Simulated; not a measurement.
# Infrared lines of CsH

CsH, cubic, space group Pm3̄m (No. 221); a = 3.654 Å. Zone-centre modes computed with LDA by linear response on a 2 × 2 × 2 mesh of wavevectors (a plane-wave cutoff of 420 eV and 8 × 8 × 8 k-points). Each line is drawn with a width of 12 cm⁻¹, chosen for the plot; the lines are those of transverse modes, and the longitudinal ones of polar modes lie higher.

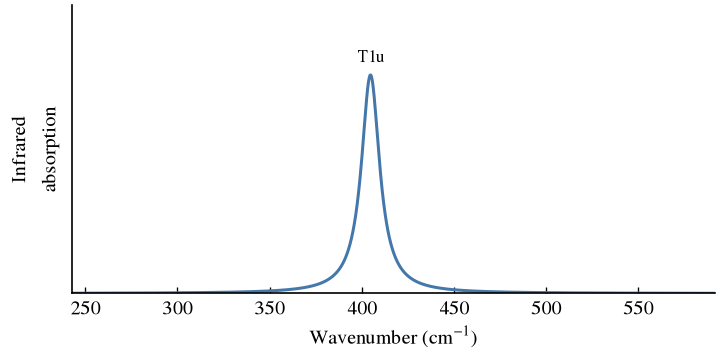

With two atoms in the primitive cell there are 3 optical modes. The two transverse ones lie at 404.7 cm⁻¹; the longitudinal one is lifted by its electric field. The vibrations raise the dielectric constant from 4.17 (electrons alone) to 12.51. By the Lyddane–Sachs–Teller relation the longitudinal partner of the single infrared mode then lies at 701 cm⁻¹.

The structure is taken as given: this run doesn't tell whether it is the form that the compound takes at room conditions.

Measured cost: 30 s on 2 threads of Arm Neoverse V1, shared host (DFPT phonons, LDA, CsH, 2 atoms, k-mesh 8×8×8, cutoff 420 eV, q-mesh 2×2×2).
